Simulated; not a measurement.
**H_Al in AlH3 (R-3c), charge −1**

How does the lattice of AlH3 (R-3c) respond to H_Al at charge −1, and which states lie at the filling edge? The model is a cell of 64 host atoms with 1 Al taken out and 1 H put in.

Program: an electronic-structure code. Level of theory: plane-wave PAW DFT, LDA; relaxation and single points of a defect supercell at fixed charge in a uniform background. Results are calculated unless marked as measured.

**1. The starting structure**

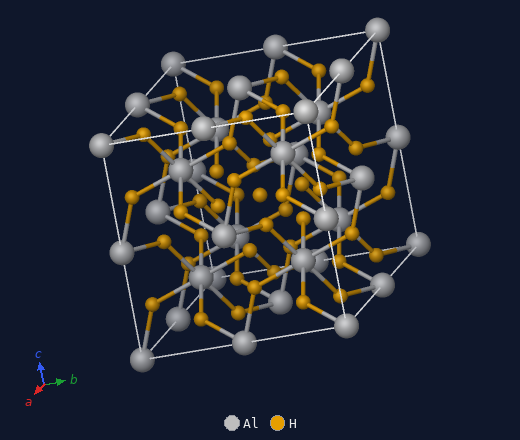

The starting structure, seen slightly off an axis (aluminium light grey, hydrogen orange). Bonds to atoms that aren't drawn are left out. Some periodic images of atoms are drawn too.

The cell holds 64 atoms: 15 Al and 49 H. Its edges and angles: a = 9.236 Å, b = 9.236 Å, c = 9.236 Å, α = 55.4°, β = 55.4°, γ = 55.4°. It derives from AlH3 (space group R-3c). Nearest the centre at fractional (0.500, 0.500, 0.500): H58 at 0.00 Å, H56 at 1.71 Å, H13 at 1.71 Å, H23 at 1.71 Å, H38 at 1.71 Å, H28 at 1.71 Å, H43 at 1.71 Å, H39 at 3.04 Å. The cell carries charge −1.

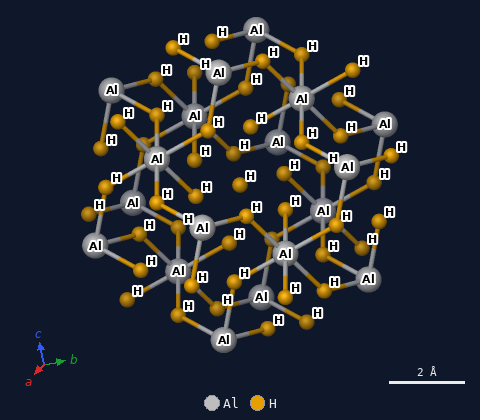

The atoms within 5 Å of the centre.

As a file:

```xyz
64
Lattice="4.2944 2.4794 7.7916 -4.2944 2.4794 7.7916 0.0000 -4.9587 7.7916" Properties=species:S:1:pos:R:3 pbc="T T T"
Al    0.0000    0.0000    5.8437
Al    0.0000    0.0000    0.0000
H    -0.7360    1.2045    4.8698
H     1.4112    0.0352    4.8698
H     0.6751    1.2397    6.8177
H    -1.4112   -0.0352    6.8177
H     0.7360   -1.2045    6.8177
H    -0.6751   -1.2397    4.8698
Al    0.0000   -2.4794    9.7396
Al    0.0000   -2.4794    3.8958
H    -0.7360   -1.2748    8.7656
H     1.4112   -2.4442    8.7656
H     0.6751   -1.2397   10.7135
H    -1.4112   -2.5145   10.7135
H     0.7360   -3.6839   10.7135
H    -0.6751   -3.7190    8.7656
Al   -2.1472    1.2397    9.7396
Al   -2.1472    1.2397    3.8958
H    -2.8832    2.4442    8.7656
H    -0.7360    1.2748    8.7656
H    -1.4720    2.4794   10.7135
H    -3.5584    1.2045   10.7135
H    -1.4112    0.0352   10.7135
H    -2.8223    0.0000    8.7656
Al   -2.1472   -1.2397   13.6354
Al   -2.1472   -1.2397    7.7916
H    -2.8832   -0.0352   12.6614
H    -0.7360   -1.2045   12.6614
H    -1.4720    0.0000   14.6093
H    -3.5584   -1.2748   14.6093
H    -1.4112   -2.4442   14.6093
H    -2.8223   -2.4794   12.6614
Al    2.1472    1.2397    9.7396
Al    2.1472    1.2397    3.8958
H     1.4112    2.4442    8.7656
H     3.5584    1.2748    8.7656
H     2.8223    2.4794   10.7135
H     0.7360    1.2045   10.7135
H     2.8832    0.0352   10.7135
H     1.4720    0.0000    8.7656
Al    2.1472   -1.2397   13.6354
Al    2.1472   -1.2397    7.7916
H     1.4112   -0.0352   12.6614
H     3.5584   -1.2045   12.6614
H     2.8223    0.0000   14.6093
H     0.7360   -1.2748   14.6093
H     2.8832   -2.4442   14.6093
H     1.4720   -2.4794   12.6614
Al    0.0000    2.4794   13.6354
Al    0.0000    2.4794    7.7916
H    -0.7360    3.6839   12.6614
H     1.4112    2.5145   12.6614
H     0.6751    3.7190   14.6093
H    -1.4112    2.4442   14.6093
H     0.7360    1.2748   14.6093
H    -0.6751    1.2397   12.6614
Al    0.0000    0.0000   17.5312
H     0.0000    0.0000   11.6875
H    -0.7360    1.2045   16.5572
H     1.4112    0.0352   16.5572
H     0.6751    1.2397   18.5052
H    -1.4112   -0.0352   18.5052
H     0.7360   -1.2045   18.5052
H    -0.6751   -1.2397   16.5572
```

The host's dielectric constants go in as inputs: (5.15, 5.15, 5.35) for the electrons alone, (11.67, 11.67, 14.54) with the ions, computed on the host (DFPT, LDA).

The cell's shortest repeat is 8.6 Å.

Spin is on, and the cell's moment is fixed at 1 μB.

**2. Geometry, LDA**

Each atom starts 0.03 Å or so off its site in a random direction: a symmetric start keeps its symmetry, and would miss off-centre moves and Jahn–Teller distortions. Forces are taken at the zone centre alone. The cell holds 1 electron more than the neutral one, with a uniform background that keeps it neutral on the whole. The electron count is odd, so at least one spin is unpaired; this run locks the moment at 1 μB.

A first try with fixed occupations did not converge (60 cycles in all, 21 s). This run has a Fermi–Dirac width of 0.01 eV.

Contents of qm1_M1.relax_smeared/input.yaml:

```yaml
crystal:
  lattice:
    - [2.14718722, 1.23967914, 3.89582123]
    - [-2.14718722, 1.23967914, 3.89582123]
    - [0.0, -2.47935823, 3.89582125]
  atoms:
    - { symbol: Al, position: [0.5, 0.5, 0.5] }
    - { symbol: Al, position: [0.0, 0.0, 0.0] }
    - { symbol: H, position: [0.40721507, 0.75, 0.09278493] }
    - { symbol: H, position: [0.75, 0.09278493, 0.40721507] }
    - { symbol: H, position: [0.90721507, 0.59278493, 0.25] }
    - { symbol: H, position: [0.25, 0.90721507, 0.59278493] }
    - { symbol: H, position: [0.59278493, 0.25, 0.90721507] }
    - { symbol: H, position: [0.09278493, 0.40721507, 0.75] }
  supercell: [2, 2, 2]
  defects: [{ substitution: { at: 57, symbol: H } }]
total_charge: -1
basis:
  ecutwfc: 420
  xc_grid: 2
hamiltonian:
  xc: lda
kpoints:
  mp_grid: { grid: [1, 1, 1] }
magnetization:
  spin_polarized: true
  initial_magnetization: 1
  spin_locking: { lock_magnetization: hard }
scf:
  occupations: { method: fermi_dirac, width: 0.01 }
  max_iter: 60
output:
  forces: true
  charged_corrections:
    epsilon: [5.15, 5.15, 5.35]
    static_epsilon: [11.67, 11.67, 14.54]
relax:
  f_tol: 0.02
  max_steps: 80
  random_displacement: { amplitude: 0.03, seed: 6343 }
checkpoint:
  write: "../qm1_M1.relax_smeared.run"
  compress: false
  write_wavefunctions: true
  write_every: 100000
```

Run with:

```sh
> dft run input.yaml --threads 2 --pin off --max-ram 3768MiB --backend cpu --events-out ev --progress --plain --runs-dir out
```

Numbers of over 12 decimals in the logs are rounded to 6 here.

What it wrote:

```text
[... repeated set-up lines and file paths are left out, and long positions are rounded to six places ...]
Engine: dft, aarch64-unknown-linux-gnu
Pseudopotentials: kind: paw
Pseudopotential: Al, paw, valence charge 3, recommended cutoff 420 eV (normal), Al.paw
Pseudopotential: H, paw, valence charge 1, recommended cutoff 420 eV (normal), H.paw
Functional definition: SPW92
  exchange = slater_x
  correlation = pw_c
Crystal: 64 atoms, lattice volume = 497.759 Å³
Basis set: ecut = 420 eV, 9777 PW (Γ), exchange–correlation on 128×128×128 points (8 copies of the dense FFT grid, shifted against one another)
Bands: 112, of which v1, the nominal top of the filled ones, is band 48 counted from 1 (47 counted from 0)
Symmetry: 1 space group operations
k-points: 1
Non-local potential: Al, projectors of the file, l = 0: 2, l = 1: 2, l = 2: 1
Non-local potential: H, projectors of the file, l = 0: 2, l = 1: 1
PAW form: soft (Blöchl's): semilocal exchange-correlation on the pseudo side does not see the compensation charge
PAW frozen core: Al, regenerated for the run's functional, and the local potential with it (the file was generated under x = pbe(κ = 0.804, μ = 0.219515), c = pbe(β = 0.066725))
PAW one-centre angular grid: Al, 110 points (default); XC on 64 Gauss nodes
PAW one-centre angular grid: H, 110 points (default); XC on 64 Gauss nodes
Starting moments: Σ|m| = 1 μB on 64 of 64 sites
Initial wavefunctions: pseudopotential atomic-orbital guess
Functional: x = slater, c = lda
SCF iter   1: F=—  HF=-8458.216393 eV  |F-HF|=—  |Δ(HF+E_count)|=         —  Δρ=4.22e-2 (↑4.22e-2 ↓4.17e-2)  dr2=2.63e1  dr2_m=6.45e-2  M=1.000 μB ∫|m|=1.018 μB  β_m=0.30  ethr=3.10e-3  ⟨swp⟩=6.0  Hψ=1084  notcnv=0  defer=81
preconditioner: auto → Resta (q_TF=auto, 2.070 Å⁻¹)  ε∞=2.9  [insulator: Δε(μ)=0.069 eV  Ē_g=11.710 eV  σ=0.010 eV  W_gap=0.94  n_scr=70 (ndim 8)  ℏωp=16.2 eV  f_vac=0.000  D(μ)=5.98/eV (n_scr^D=26)  ε∞_Penn≈2.9]
spin=Collinear: Resta preconditioning applied to the charge; magnetization (m = ρ↑ − ρ↓) channel mixes plain (no charge-response kernel on spin).
SCF iter   2: F=—  HF=-8453.171186 eV  |F-HF|=—  |Δ(HF+E_count)|=    5.05e0  Δρ=2.88e-2 (↑2.88e-2 ↓2.85e-2)  dr2=1.25e1  dr2_m=3.50e-2  M=1.000 μB ∫|m|=1.017 μB  β_m=0.61  ethr=3.10e-3  ⟨swp⟩=3.0  Hψ=356  notcnv=0  defer=104
SCF iter   3: F=—  HF=-8449.396451 eV  |F-HF|=—  |Δ(HF+E_count)|=    3.77e0  Δρ=1.56e-2 (↑5.66e-3 ↓1.56e-2)  dr2=4.23e0  dr2_m=1.45e-1  M=1.000 μB ∫|m|=1.042 μB  β_m=0.49  ethr=3.10e-3  ⟨swp⟩=2.5  Hψ=221  notcnv=0  defer=104
SCF iter   4: F=—  HF=-8448.702201 eV  |F-HF|=—  |Δ(HF+E_count)|=   6.94e-1  Δρ=8.63e-3 (↑2.14e-3 ↓8.63e-3)  dr2=9.51e-1  dr2_m=6.45e-2  M=1.000 μB ∫|m|=1.048 μB  β_m=0.45  ethr=3.10e-3  ⟨swp⟩=1.5  Hψ=259  notcnv=0  defer=114
SCF iter   5: F=—  HF=-8448.606065 eV  |F-HF|=—  |Δ(HF+E_count)|=   9.61e-2  Δρ=6.66e-3 (↑1.64e-3 ↓6.66e-3)  dr2=4.84e-1  dr2_m=4.46e-2  M=1.000 μB ∫|m|=1.055 μB  β_m=0.73  ethr=1.00e-3  ⟨swp⟩=1.5  Hψ=113  notcnv=0  defer=114
SCF iter   6: F=—  HF=-8448.615582 eV  |F-HF|=—  |Δ(HF+E_count)|=   9.52e-3  Δρ=7.17e-3 (↑8.54e-4 ↓7.17e-3)  dr2=6.08e-1  dr2_m=5.02e-2  M=1.000 μB ∫|m|=1.074 μB  β_m=0.60  ethr=5.09e-4  ⟨swp⟩=2.0  Hψ=210  notcnv=0  defer=114
SCF iter   7: F=—  HF=-8448.578145 eV  |F-HF|=—  |Δ(HF+E_count)|=   3.74e-2  Δρ=5.57e-3 (↑4.03e-4 ↓5.57e-3)  dr2=3.42e-1  dr2_m=3.30e-2  M=1.000 μB ∫|m|=1.068 μB  β_m=0.43  ethr=5.09e-4  ⟨swp⟩=1.0  Hψ=184  notcnv=0  defer=114
SCF iter   8: F=—  HF=-8448.558082 eV  |F-HF|=—  |Δ(HF+E_count)|=   2.01e-2  Δρ=1.49e-3 (↑1.93e-4 ↓1.49e-3)  dr2=2.50e-2  dr2_m=2.24e-3  M=1.000 μB ∫|m|=1.053 μB  β_m=0.69  ethr=3.60e-4  ⟨swp⟩=1.5  Hψ=111  notcnv=0  defer=114
SCF iter   9: F=—  HF=-8448.557222 eV  |F-HF|=—  |Δ(HF+E_count)|=   8.60e-4  Δρ=8.31e-4 (↑5.45e-5 ↓8.31e-4)  dr2=7.54e-3  dr2_m=7.93e-4  M=1.000 μB ∫|m|=1.053 μB  β_m=0.61  ethr=2.63e-5  ⟨swp⟩=1.5  Hψ=117  notcnv=0  defer=114
SCF iter  10: F=—  HF=-8448.557124 eV  |F-HF|=—  |Δ(HF+E_count)|=   9.73e-5  Δρ=2.74e-4 (↑2.86e-5 ↓2.74e-4)  dr2=8.49e-4  dr2_m=8.70e-5  M=1.000 μB ∫|m|=1.053 μB  β_m=0.61  ethr=7.93e-6  ⟨swp⟩=1.0  Hψ=167  notcnv=0  defer=114
SCF iter  11: F=—  HF=-8448.557090 eV  |F-HF|=—  |Δ(HF+E_count)|=   3.46e-5  Δρ=5.08e-5 (↑1.13e-5 ↓5.08e-5)  dr2=3.22e-5  dr2_m=2.96e-6  M=1.000 μB ∫|m|=1.053 μB  β_m=0.68  ethr=8.94e-7  ⟨swp⟩=1.5  Hψ=113  notcnv=0  defer=114
SCF iter  12: F=—  HF=-8448.557088 eV  |F-HF|=—  |Δ(HF+E_count)|=   1.63e-6  Δρ=1.21e-5 (↑3.84e-6 ↓1.21e-5)  dr2=1.99e-6  dr2_m=1.81e-7  M=1.000 μB ∫|m|=1.053 μB  β_m=0.67  ethr=1.05e-8  ⟨swp⟩=3.0  Hψ=395  notcnv=0
SCF iter  13: F=—  HF=-8448.557088 eV  |F-HF|=—  |Δ(HF+E_count)|=   5.48e-8  Δρ=1.10e-5 (↑1.25e-6 ↓1.10e-5)  dr2=1.32e-6  dr2_m=1.38e-7  M=1.000 μB ∫|m|=1.053 μB  β_m=0.64  ethr=2.10e-9  ⟨swp⟩=2.0  Hψ=328  notcnv=0
SCF iter  14: F=-8448.557088 eV  HF=-8448.557088 eV  |F-HF|=7.05e-9  |Δ(HF+E_count)|=   5.27e-8  Δρ=9.52e-7 (↑3.75e-7 ↓9.52e-7)  dr2=1.17e-8  dr2_m=1.32e-9  M=1.000 μB ∫|m|=1.053 μB  ethr=1.39e-9  ⟨swp⟩=1.5  Hψ=269  notcnv=0
SCF 1 converged in 14 iterations: F = -8448.557088 eV  dr2 = 1.17e-8
  greatest PAW one-centre occupation: 0.399 electrons in one spin orbital (limit 2), on the Al atom at site 8 (counted from 0), in its partial waves of l = 0
relax step   1: F+E_penalty+E_count = -8448.55708809 eV  Δ(F+E_penalty+E_count) = +0.000e0 eV  max|allowed force component| = 6.994e-1 eV/Å  Δτ_max = 0.0000 Å  (14 SCF iters, dr2 threshold 1.00e-5 eV, accepted)
[... the SCF cycles and remarks between the steps are left out from here to the last step ...]
relax step   2: F+E_penalty+E_count = -8449.20235046 eV  Δ(F+E_penalty+E_count) = -6.453e-1 eV  max|allowed force component| = 5.515e-1 eV/Å  Δτ_max = 0.1966 Å  (11 SCF iters, dr2 threshold 3.06e-5 eV, accepted)
relax step   3: F+E_penalty+E_count = -8449.48123231 eV  Δ(F+E_penalty+E_count) = -2.789e-1 eV  max|allowed force component| = 1.078e0 eV/Å  Δτ_max = 0.2000 Å  (9 SCF iters, dr2 threshold 1.90e-5 eV, accepted)
relax step   4: F+E_penalty+E_count = -8449.88468588 eV  Δ(F+E_penalty+E_count) = -4.035e-1 eV  max|allowed force component| = 1.254e0 eV/Å  Δτ_max = 0.1931 Å  (7 SCF iters, dr2 threshold 1.00e-4 eV, accepted)
relax step   5: F+E_penalty+E_count = -8450.26182353 eV  Δ(F+E_penalty+E_count) = -3.771e-1 eV  max|allowed force component| = 1.127e0 eV/Å  Δτ_max = 0.1935 Å  (6 SCF iters, dr2 threshold 1.00e-4 eV, accepted)
[...]
relax step  12: F+E_penalty+E_count = -8451.36061711 eV  Δ(F+E_penalty+E_count) = -1.321e-1 eV  max|allowed force component| = 5.189e-1 eV/Å  Δτ_max = 0.1954 Å  (5 SCF iters, dr2 threshold 7.06e-5 eV, accepted)
relax step  13: F+E_penalty+E_count = -8451.45494234 eV  Δ(F+E_penalty+E_count) = -9.433e-2 eV  max|allowed force component| = 6.495e-1 eV/Å  Δτ_max = 0.1932 Å  (6 SCF iters, dr2 threshold 1.00e-4 eV, accepted)
relax step  14: F+E_penalty+E_count = -8451.58871756 eV  Δ(F+E_penalty+E_count) = -1.338e-1 eV  max|allowed force component| = 2.451e-1 eV/Å  Δτ_max = 0.2000 Å  (5 SCF iters, dr2 threshold 1.00e-4 eV, accepted)
relax step  15: F+E_penalty+E_count = -8451.60825255 eV  Δ(F+E_penalty+E_count) = -1.953e-2 eV  max|allowed force component| = 2.839e-1 eV/Å  Δτ_max = 0.1956 Å  (6 SCF iters, dr2 threshold 8.55e-6 eV, accepted)
relax step  16: F+E_penalty+E_count = -8451.60231991 eV  Δ(F+E_penalty+E_count) = +5.933e-3 eV  max|allowed force component| = 1.704e-1 eV/Å  Δτ_max = 0.1393 Å  (5 SCF iters, dr2 threshold 1.15e-5 eV, rejected (line search))
relax step  17: F+E_penalty+E_count = -8451.62854203 eV  Δ(F+E_penalty+E_count) = -2.029e-2 eV  max|allowed force component| = 8.322e-2 eV/Å  Δτ_max = 0.0677 Å  (7 SCF iters, accepted)
relax step  18: F+E_penalty+E_count = -8451.62878261 eV  Δ(F+E_penalty+E_count) = -2.406e-4 eV  max|allowed force component| = 6.073e-2 eV/Å  Δτ_max = 0.1000 Å  (6 SCF iters, dr2 threshold 5.95e-7 eV, accepted)
relax step  19: F+E_penalty+E_count = -8451.63133747 eV  Δ(F+E_penalty+E_count) = -2.555e-3 eV  max|allowed force component| = 1.755e-2 eV/Å  Δτ_max = 0.0328 Å  (6 SCF iters, accepted)
SCF iter   1: F=—  HF=-8451.631679 eV  |F-HF|=—  |Δ(HF+E_count)|=         —  Δρ=3.70e-4 (↑3.70e-4 ↓3.41e-4)  dr2=1.40e-3  dr2_m=1.99e-5  M=1.000 μB ∫|m|=1.046 μB  β_m=0.30  ethr=2.24e-5  ⟨swp⟩=5.0  Hψ=624  notcnv=0  defer=83
SCF iter   2: F=—  HF=-8451.631524 eV  |F-HF|=—  |Δ(HF+E_count)|=   1.55e-4  Δρ=2.62e-4 (↑2.62e-4 ↓2.42e-4)  dr2=6.96e-4  dr2_m=1.01e-5  M=1.000 μB ∫|m|=1.046 μB  β_m=0.65  ethr=1.47e-6  ⟨swp⟩=1.0  Hψ=258  notcnv=0  defer=114
SCF iter   3: F=—  HF=-8451.631370 eV  |F-HF|=—  |Δ(HF+E_count)|=   1.54e-4  Δρ=9.34e-6 (↑9.34e-6 ↓8.52e-6)  dr2=1.69e-6  dr2_m=1.08e-8  M=1.000 μB ∫|m|=1.046 μB  β_m=0.72  ethr=7.33e-7  ⟨swp⟩=2.0  Hψ=202  notcnv=0  defer=114
SCF iter   4: F=—  HF=-8451.631548 eV  |F-HF|=—  |Δ(HF+E_count)|=   1.78e-4  Δρ=3.21e-6 (↑3.21e-6 ↓2.44e-6)  dr2=2.00e-7  dr2_m=5.37e-9  M=1.000 μB ∫|m|=1.046 μB  β_m=0.79  ethr=1.05e-10  ⟨swp⟩=4.0  Hψ=517  notcnv=0
SCF iter   5: F=-8451.631548 eV  HF=-8451.631548 eV  |F-HF|=5.30e-9  |Δ(HF+E_count)|=   1.36e-9  Δρ=6.76e-7 (↑6.76e-7 ↓6.20e-7)  dr2=1.38e-8  dr2_m=1.63e-10  M=1.000 μB ∫|m|=1.046 μB  ethr=1.05e-10  ⟨swp⟩=3.0  Hψ=420  notcnv=0
SCF 20 converged in 5 iterations: F = -8451.631548 eV  dr2 = 1.38e-8
relax step  20: F+E_penalty+E_count = -8451.63154783 eV  Δ(F+E_penalty+E_count) = -2.104e-4 eV  max|allowed force component| = 1.600e-2 eV/Å  Δτ_max = 0.0234 Å  (5 SCF iters, accepted)
NSCF: frozen V_eff on 1 k-points
the band table was solved once a step of the walk had ended and its energy, with any forces and stress, was formed, with the checks that follow a solve (1358 applications of the Hamiltonian). They found nothing against the state; [...]
SCF converged after 5 iterations
Magnetization: 1.0000 μB (48.0000 up, 47.0000 down)
Absolute magnetization: 1.0513 μB (∫|ρ↑−ρ↓|, with the PAW one-centre terms)
Spin contamination: 0.0012 ħ² per cell (⟨S²⟩ above its minimum at these occupations)
Per-site moments (μB) at R_I (Å): [(0.000333843, 0.709278), (-4.005834551880707e-5, 0.705132), (-0.00013682, 0.712705), [... 61 left out ...]
Free energy (F): -8451.631548 eV
Harris-Foulkes:  -8451.631548 eV  (|F-HF|=5.30e-9)
Internal energy: -8451.631548 eV  (E = F + TS)
E sigma→0 (E₀):  -8451.631548 eV
Entropy (-TS):   -0.000000 eV (-0.000 meV/atom)
Fermi energy:    3.625054 (↑ 3.625112, ↓ 2.740461) eV
--- Per-component energies (eV) ---
  E_band       = -177.296295
  E_kinetic    = 1040.911762
  E_local      = -650.955999  (includes V_loc(G=0)·N_el)
  E_nonlocal   = 225.039847
  E_hartree    = 159.346530
  E_xc         = -1035.197367
  E_vxc        = -1021.230279  (∫ρ·V_xc dr)
  E_paw        = -6672.455968  (= ΣΔE_a)
  E_vpaw       = -89.694148  (= ΣTr[D̂ρ^β])
  E_aug_tail   = -0.060728  (compensation charges beyond the density's cutoff)
  E_ewald      = -1519.095373
  E_core_change = 0.835748  (= ΣΔE_core)
  E_smearing   = -0.000000  (= −TS)
  E_closure    = -0.000000  (closes the sum)
  E_deformation_potential = -10.554906  (in the stress; not in F)
  Σ components = -8451.631548   (vs F -8451.631548, Δ=0.00e0)
--- Forces (eV/Å), atoms counted from 1 ---
  atom   1  Al    -0.00125236    -0.00188770    -0.00059469
  atom   2  Al     0.00369729    -0.00441487    -0.00204649
  [... 10 atoms left out ...]
  atom  13  H     -0.00129919    -0.00630017    -0.00556432
  [... 9 atoms left out ...]
  atom  23  H     -0.00001258     0.01600222     0.00133014
  [... 3 atoms left out ...]
  atom  27  H      0.00622612    -0.00078502    -0.00041131
  atom  28  H      0.00630538     0.00480046     0.01167974
  [... 9 atoms left out ...]
  atom  38  H      0.00574203     0.00015378    -0.00502628
  atom  39  H     -0.00172067    -0.00224333     0.00100311
  [... 3 atoms left out ...]
  atom  43  H     -0.01082459    -0.00274851    -0.00799311
  [... 8 atoms left out ...]
  atom  52  H     -0.00066798     0.00105763    -0.00065745
  [... 3 atoms left out ...]
  atom  56  H      0.00152167    -0.00644539    -0.00432761
  [... 1 atom left out ...]
  atom  58  H     -0.00326462     0.01431049     0.01045512
  [... 6 atoms left out ...]
  max |Σ_I F_I| component: 2.97e-5 eV/Å
--- Charged-cell corrections in eV (Makov–Payne, q = -1.000 e, ε = [11.670, 11.670, 14.540]) ---
  F (periodic)     = -8451.631548  (uncorrected; the corrections below are reported, never added to it)
  E_corr1          = +0.208954  (monopole, q²α_M/2ε̄L, of the cell on which ε is isotropic)
  F Makov-Payne    = -8451.422593  (F + E_corr1; no measured alignment; for a localised charge, not one spread in a band: unchecked)
  no potential alignment in this run, which stands beside a crystal: run the host's input off dft write-host-input, and read the two finished runs by dft place-levels (neither reads a slab, a wire or a sheet, whose cell leaves a vacuum)
--- Band table (eV) ---
  k-point 0 ↑: bands = ["-7.9014", "-5.9490", "-5.7870", "-5.5306", [... 104 left out ...] "13.0385", "13.1462", "13.3091", "13.3913"]
  k-point 0 ↓: bands = ["-7.8688", "-5.9285", "-5.7308", "-5.5053", [... 104 left out ...] "13.0928", "13.2012", "13.3502", "13.4462"]
--- Relaxed structure (20 steps of the walk, 19 accepted, 0 SCFs on fresh bases) ---
  F+E_penalty+E_count = -8451.63154783 eV   max|allowed force component| = 1.600e-2 eV/Å
  atoms:
    - { symbol: Al, position: [0.247664, 0.251406, 0.249521] }
    - { symbol: Al, position: [0.001300, -0.001799, 0.011570] }
    [... 10 atoms left out ...]
    - { symbol: H, position: [0.463114, 0.280464, 0.630748] }
    [... 9 atoms left out ...]
    - { symbol: H, position: [0.285060, 0.634867, 0.501168] }
    [... 3 atoms left out ...]
    - { symbol: H, position: [0.187094, 0.911500, 0.542025] }
    - { symbol: H, position: [0.309336, 0.623915, 0.588358] }
    [... 9 atoms left out ...]
    - { symbol: H, position: [0.620336, 0.466312, 0.278337] }
    - { symbol: H, position: [0.787748, 0.129794, 0.455717] }
    [... 3 atoms left out ...]
    - { symbol: H, position: [0.701291, 0.406879, 0.526978] }
    [... 8 atoms left out ...]
    - { symbol: H, position: [0.885054, 0.545420, 0.199402] }
    [... 3 atoms left out ...]
    - { symbol: H, position: [0.551489, 0.709336, 0.379748] }
    [... 1 atom left out ...]
    - { symbol: H, position: [0.643237, 0.342854, 0.569389] }
    [... 6 atoms left out ...]
```

The job ended after 82 s (2 threads of Arm Neoverse V2, shared host; peak memory 0.64 GiB).

[end of part 1 of 2]

[Logs are printed without paths, hosts, clocks, repeated set-up lines and the standing remarks that a program may print on its own settings, such as how far it seeks lower states.]

[Hosts, paths, dates, database ids (printed as entryN), source tags and the programs' standing remarks are cut or masked in the printed files.]

[A defect's name tells the site on which it was built; relaxed atoms can leave that site.]

[For some hosts the program warned that the k-mesh of the response run may be too coarse for force constants and the static dielectric constant; such warnings are not shown here.]
